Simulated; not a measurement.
**Single-point calculation of Al₂Cu**

The run: single-point calculation of Al₂Cu (12 atoms in the cell). Method and program: DFT, PBE, plane waves, PAW, Ueff = 4 eV on Cu d, no spin polarisation.

The structure derives from a Materials Project entry. Figures and captions count atoms from 1; the log counts them from 0 in places.

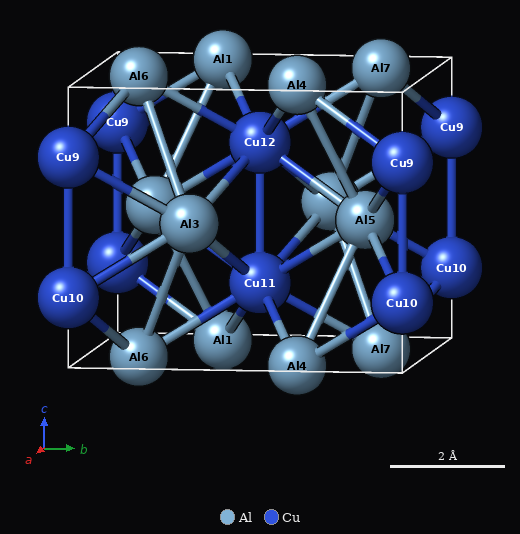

Figure 1. The structure (ball-and-stick view of the cell of the calculation, seen at an oblique angle; atoms are numbered from 1 in the order of the input).

**Input**
```yaml
crystal:
  lattice:
    - [5.9501955782, 0.0, 0.0]
    - [0.0, 5.9501955782, 0.0]
    - [0.0, 0.0, 4.9735626107]
  atoms:
    - { symbol: Al, position: [0.1611433343, 0.3388566657, 0.0] }
    - { symbol: Al, position: [0.1611433343, 0.6611433343, 0.5] }
    - { symbol: Al, position: [0.8388566657, 0.3388566657, 0.5] }
    - { symbol: Al, position: [0.8388566657, 0.6611433343, 0.0] }
    - { symbol: Al, position: [0.6611433343, 0.8388566657, 0.5] }
    - { symbol: Al, position: [0.6611433343, 0.1611433343, 0.0] }
    - { symbol: Al, position: [0.3388566657, 0.8388566657, 0.0] }
    - { symbol: Al, position: [0.3388566657, 0.1611433343, 0.5] }
    - { symbol: Cu, position: [0.0, 0.0, 0.75] }
    - { symbol: Cu, position: [0.0, 0.0, 0.25] }
    - { symbol: Cu, position: [0.5, 0.5, 0.25] }
    - { symbol: Cu, position: [0.5, 0.5, 0.75] }
kpoints:
  mp_grid: { grid: [9, 9, 12] }
hamiltonian:
  xc: pbe
  hubbard: { sites: [{ species: Cu, l: d, u_eff: 4.0 }], double_counting: fll }
scf:
  occupations: { method: gaussian, width: 0.1 }
output:
  forces: true
  eigenvalues: true
  stress: true
```

Launched with:
```bash
dft run input.yaml --threads 1 --pin off --max-ram 2560MiB --backend cpu --events-out ev --progress --plain --runs-dir out
```

**What the program printed**
```
Al: projections on atomic orbitals take those of the free atom [Ne] 3s2 3p1, of charge +0.00 (hamiltonian.pseudopotentials.projection_atoms); the dataset's partial waves leave at most 3.3e-8 of an orbital's norm unspanned inside its sphere
Cu: projections on atomic orbitals take those of the free atom [Ne] 3s2 3p6 3d10 4s1, of charge +0.00 (hamiltonian.pseudopotentials.projection_atoms); the dataset's partial waves leave at most 2.0e-6 of an orbital's norm unspanned inside its sphere
Engine: dft, x86_64-unknown-linux-gnu
Pseudopotentials: kind: paw
Pseudopotential: Al, paw, valence charge 3, recommended cutoff 420 eV (normal), Al.paw
Pseudopotential: Cu, paw, valence charge 19, recommended cutoff 420 eV (normal), Cu.paw
Functional definition: PBE
  parameter kappa = 0.804
  parameter beta = 0.06672455060314922
  exchange = pbe_x(kappa = kappa, mu = beta*pi^2/3)
  correlation = pbe_c(beta = beta)
Crystal: 12 atoms, lattice volume = 176.088 Å³
Basis set: ecut = 420 eV, 3425 PW (Γ), exchange–correlation on 80×80×72 points (8 copies of the dense FFT grid, shifted against one another)
Bands: 62, of which v1, the nominal top of the filled ones, is band 50 counted from 1 (49 counted from 0)
Symmetry: 32 space group operations
Space group: I4/mcm (ITA 140), of the structure as read, at distance tolerance 5.6e-5 Å
k-points: 105 of 972
Non-local potential: Al, projectors of the file, l = 0: 2, l = 1: 2, l = 2: 1
Non-local potential: Cu, projectors of the file, l = 0: 3, l = 1: 2, l = 2: 3, l = 3: 1
PAW form: soft (Blöchl's): semilocal exchange-correlation on the pseudo side does not see the compensation charge
PAW one-centre angular grid: Al, 110 points (default); XC on 64 Gauss nodes
PAW one-centre angular grid: Cu, 590 points (default); XC on 64 Gauss nodes
Initial density: superposition of atomic densities (chi_scale 0.1, normalization cell, long waves of neutral atoms under a Hubbard term (reshape's long-wave potential 0.00 eV rms, cloud 2.53 Å wide))
Initial wavefunctions: pseudopotential atomic-orbital guess
Functional: x = pbe(κ = 0.804, μ = 0.2195149727645171), c = pbe(β = 0.06672455060314922)
SCF iter   1: F=—  HF=-30808.271895 eV  |F-HF|=—  |Δ(HF+E_count)|=         —  Δρ=2.16e-1  dr2=6.13e1  ethr=3.10e-3  ⟨swp⟩=6.9  Hψ=26250  notcnv=0  defer=23
preconditioner: auto → Kerker (q_TF=auto, 2.483 Å⁻¹)  [metal: Δε(μ)=0.011 eV  Ē_g=6.722 eV  σ=0.100 eV  W_gap=0.06  n_scr=46 (ndim 8)  ℏωp=23.1 eV  f_vac=0.000  D(μ)=4.98/eV (n_scr^D=30)]
SCF iter   2: F=—  HF=-30809.623914 eV  |F-HF|=—  |Δ(HF+E_count)|=    1.35e0  Δρ=1.55e-1  dr2=2.07e1  ethr=3.10e-3  ⟨swp⟩=4.0  Hψ=18303  notcnv=0  defer=525
SCF iter   3: F=—  HF=-30800.679930 eV  |F-HF|=—  |Δ(HF+E_count)|=    8.94e0  Δρ=2.02e-2  dr2=6.31e-1  ethr=3.10e-3  ⟨swp⟩=3.0  Hψ=16956  notcnv=0  defer=519
SCF iter   4: F=—  HF=-30800.453505 eV  |F-HF|=—  |Δ(HF+E_count)|=   2.26e-1  Δρ=1.16e-2  dr2=2.29e-1  ethr=6.31e-4  ⟨swp⟩=2.0  Hψ=11382  notcnv=0  defer=527
SCF iter   5: F=—  HF=-30800.495034 eV  |F-HF|=—  |Δ(HF+E_count)|=   4.15e-2  Δρ=1.60e-2  dr2=3.25e-1  ethr=2.29e-4  ⟨swp⟩=2.0  Hψ=10308  notcnv=0  defer=527
SCF iter   6: F=—  HF=-30800.452349 eV  |F-HF|=—  |Δ(HF+E_count)|=   4.27e-2  Δρ=7.58e-3  dr2=7.85e-2  ethr=2.29e-4  ⟨swp⟩=1.2  Hψ=7407  notcnv=0  defer=518
SCF iter   7: F=—  HF=-30800.441333 eV  |F-HF|=—  |Δ(HF+E_count)|=   1.10e-2  Δρ=3.08e-3  dr2=1.39e-2  ethr=7.85e-5  ⟨swp⟩=1.9  Hψ=7420  notcnv=0  defer=518
SCF iter   8: F=—  HF=-30800.439287 eV  |F-HF|=—  |Δ(HF+E_count)|=   2.05e-3  Δρ=7.52e-4  dr2=8.73e-4  ethr=1.39e-5  ⟨swp⟩=2.2  Hψ=8380  notcnv=0  defer=518
SCF iter   9: F=—  HF=-30800.439170 eV  |F-HF|=—  |Δ(HF+E_count)|=   1.17e-4  Δρ=1.66e-4  dr2=4.36e-5  ethr=8.73e-7  ⟨swp⟩=2.2  Hψ=8781  notcnv=0  defer=518
SCF iter  10: F=—  HF=-30800.439164 eV  |F-HF|=—  |Δ(HF+E_count)|=   5.70e-6  Δρ=9.25e-6  dr2=1.52e-7  ethr=4.36e-8  ⟨swp⟩=2.0  Hψ=8980  notcnv=0  defer=518
SCF iter  11: F=-30800.439164 eV  HF=-30800.439164 eV  |F-HF|=2.18e-9  |Δ(HF+E_count)|=   7.57e-8  Δρ=6.35e-6  dr2=4.29e-8  ethr=1.00e-10  ⟨swp⟩=10.7  Hψ=28056  notcnv=0
SCF 1 converged in 11 iterations: F = -30800.439164 eV  dr2 = 4.29e-8
  greatest PAW one-centre occupation: 1.000 electrons in one spin orbital (limit 2), on the Cu atom at site 11 (counted from 0), in its partial waves of l = 0
```

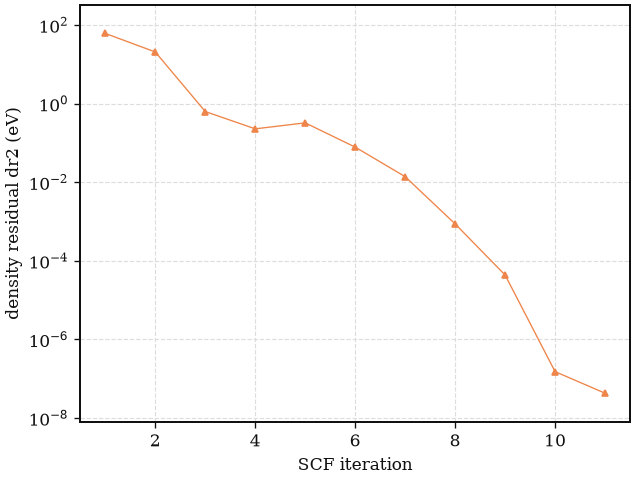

Figure 2. Convergence of the self-consistent field: density residual dr2 against the SCF iteration. The residual falls almost steadily, with no more than small rises.

```
SCF converged after 11 iterations
Free energy (F): -30800.439164 eV
Harris-Foulkes:  -30800.439164 eV  (|F-HF|=2.18e-9)
Internal energy: -30800.417927 eV  (E = F + TS)
E sigma→0 (E₀):  -30800.428546 eV
Entropy (-TS):   -0.021237 eV (-1.770 meV/atom)
Fermi energy:    10.458473 eV
--- Per-component energies (eV) ---
  E_band       = -1877.993822
  E_kinetic    = 1389.052820
  E_local      = -24666.233230  (includes V_loc(G=0)·N_el)
  E_nonlocal   = 1638.890460
  E_hartree    = 11183.681852
  E_xc         = -680.483683
  E_vxc        = -699.981741  (∫ρ·V_xc dr)
  E_hubbard    = 1.918060  (on-site DFT+U / exact-exchange correction)
  E_vhub       = -74.196963  (the Hubbard potential's part of the band-sum identity)
  E_paw        = -10387.901728  (= ΣΔE_a)
  E_vpaw       = -1832.924880  (= ΣTr[D̂ρ^β])
  E_aug_tail   = 0.001108  (compensation charges beyond the density's cutoff)
  E_ewald      = -9279.343586
  E_smearing   = -0.021237  (= −TS)
  E_closure    = 0.000000  (closes the sum)
  Σ components = -30800.439164   (vs F -30800.439164, Δ=0.00e0)
--- Forces (eV/Å), atoms counted from 1 ---
  atom   1  Al    -0.06134162     0.06134162     0.00000000
  atom   2  Al    -0.06134162    -0.06134162     0.00000000
  atom   3  Al     0.06134162     0.06134162     0.00000000
  atom   4  Al     0.06134162    -0.06134162     0.00000000
  atom   5  Al    -0.06134162     0.06134162     0.00000000
  atom   6  Al    -0.06134162    -0.06134162     0.00000000
  atom   7  Al     0.06134162     0.06134162     0.00000000
  atom   8  Al     0.06134162    -0.06134162     0.00000000
  atom   9  Cu     0.00000000     0.00000000     0.00000000
  atom  10  Cu     0.00000000     0.00000000     0.00000000
  atom  11  Cu     0.00000000     0.00000000     0.00000000
  atom  12  Cu     0.00000000     0.00000000     0.00000000
  max |Σ_I F_I| component: 6.25e-17 eV/Å
--- Stress (GPa, compression-positive) ---
        3.743659      -0.000000       0.000000
       -0.000000       3.743659       0.000000
        0.000000       0.000000       0.216453
  P = ⅓ Tr σ = 2.5679 GPa (25.679 kbar)
--- Band table (eV; the first three rows and the last of 105) ---
  k-point 0: bands = ["-102.5013", "-102.5012", "-102.4949", "-102.4944", "-59.8930", "-59.8930", "-59.8930", "-59.8930", "-59.8859", "-59.8859", "-59.8859", "-59.8859", "-59.8754", "-59.8754", "-59.7974", "-59.7973", "-0.3016", "3.2470", "3.3735", "3.7710", "3.7710", "4.1232", "4.1232", "4.1742", "4.2443", "4.4263", "4.4263", "4.5048", "5.0515", "5.1086", "5.1419", "5.1599", "5.1687", "5.3964", "5.4547", "5.5741", "5.8182", "5.9434", "5.9434", "5.9529", "5.9529", "6.3720", "7.7639", "7.7639", "7.8459", "8.7985", "8.9592", "9.1789", "9.1789", "9.5195", "10.1169", "10.6094", "11.7465", "11.7465", "11.9266", "13.0426", "13.4891", "13.4891", "13.8958", "14.4511", "15.1105", "15.1105"]
  k-point 1: bands = ["-102.5011", "-102.5010", "-102.4949", "-102.4944", "-59.8929", "-59.8929", "-59.8929", "-59.8929", "-59.8861", "-59.8861", "-59.8860", "-59.8860", "-59.8741", "-59.8741", "-59.7987", "-59.7987", "-0.2592", "3.2778", "3.4225", "3.7901", "3.7901", "4.1278", "4.1278", "4.1895", "4.2097", "4.2729", "4.4431", "4.4431", "5.0573", "5.0925", "5.1413", "5.1470", "5.1723", "5.3904", "5.4492", "5.6472", "5.8038", "5.8991", "5.8991", "5.9483", "5.9483", "6.3848", "7.8429", "7.8429", "8.1101", "8.6441", "8.8296", "8.9415", "8.9415", "9.1940", "9.9535", "11.2183", "12.0618", "12.0618", "12.3131", "12.7706", "13.0970", "13.0970", "13.3598", "15.0661", "15.5645", "15.5645"]
  k-point 2: bands = ["-102.5006", "-102.5005", "-102.4950", "-102.4946", "-59.8926", "-59.8926", "-59.8925", "-59.8925", "-59.8864", "-59.8864", "-59.8864", "-59.8864", "-59.8703", "-59.8703", "-59.8027", "-59.8027", "-0.1322", "3.3693", "3.5689", "3.6095", "3.8443", "3.8443", "4.1403", "4.1403", "4.2344", "4.3565", "4.4930", "4.4930", "5.0452", "5.0583", "5.0742", "5.1621", "5.2088", "5.3729", "5.4331", "5.6831", "5.7598", "5.7598", "5.7610", "5.9675", "5.9675", "6.4237", "7.9712", "8.0502", "8.0502", "8.4424", "8.4424", "8.5844", "8.8026", "8.9235", "9.9766", "12.1670", "12.1937", "12.3951", "12.3951", "12.6981", "12.8038", "12.8038", "13.2012", "15.9612", "16.3958", "16.3958"]
  k-point 104: bands = ["-102.4969", "-102.4969", "-102.4969", "-102.4969", "-59.8896", "-59.8896", "-59.8896", "-59.8896", "-59.8895", "-59.8895", "-59.8895", "-59.8895", "-59.8370", "-59.8370", "-59.8370", "-59.8370", "2.6913", "2.6913", "3.0219", "3.0219", "3.1167", "3.1167", "3.4120", "3.4120", "5.0435", "5.0435", "5.0441", "5.0441", "5.0576", "5.0576", "5.0748", "5.0748", "5.0829", "5.0829", "5.0873", "5.0873", "5.3066", "5.3066", "5.3365", "5.3365", "5.6813", "5.6813", "5.7359", "5.7359", "10.7866", "10.7866", "10.9816", "10.9816", "11.0735", "11.0735", "11.2410", "11.2410", "12.7955", "12.7955", "12.8725", "12.8725", "13.2377", "13.2377", "13.4550", "13.4550", "15.1494", "15.1494"]
Occupation matrices written to [file]
```

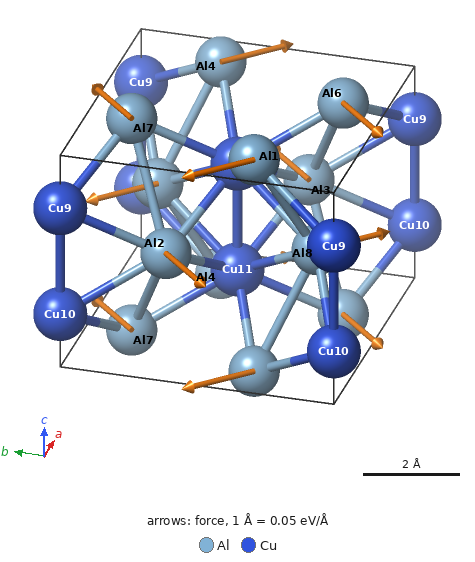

Figure 3. Forces on the atoms as orange arrows (ball-and-stick view of the cell of the calculation, seen at an oblique angle; atoms are numbered from 1 in the order of the input). The largest act on all 8 Al atoms (0.09 eV/Å). The geometry is not a stationary point of this energy.

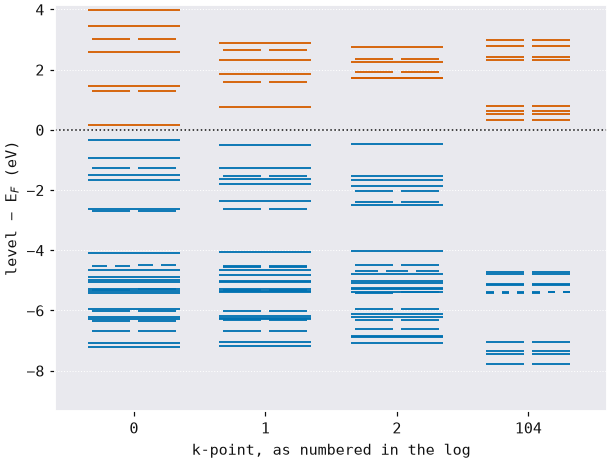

Figure 4. Kohn–Sham levels near the Fermi level (dotted) at the few k-points that the log prints; levels within 0.02 eV of each other stand side by side. The system is metallic on the full mesh.

**Results in brief**

| quantity | value |
| --- | --- |
| outcome | converged |
| space group (tolerance 0.01 Å) | I4/mcm (140) |
| electrons treated | 100 |
| free energy | −30800.4392 eV |
| Fermi energy | 10.458 eV |
| gap on the k-point mesh | none (metallic) |
| pressure | 2.57 GPa |
| largest force (length of the vector) | 0.087 eV/Å |
| hardware | 1 thread of AMD EPYC (Zen 4), 32 GiB of memory available, shared host |
| wall time | 55 s |
| peak memory | 1.7 GiB |

Settings chosen away from the usual ones: hamiltonian.hubbard set to {"sites": [{"species": "Cu", "l": "d", "u_eff": 4.0}], "double_counting": "fll"}; kpoints.mp_grid.grid set to [9, 9, 12] (from [6, 6, 8]); hamiltonian.xc set to pbe (from pbesol); basis.ecutwfc removed.
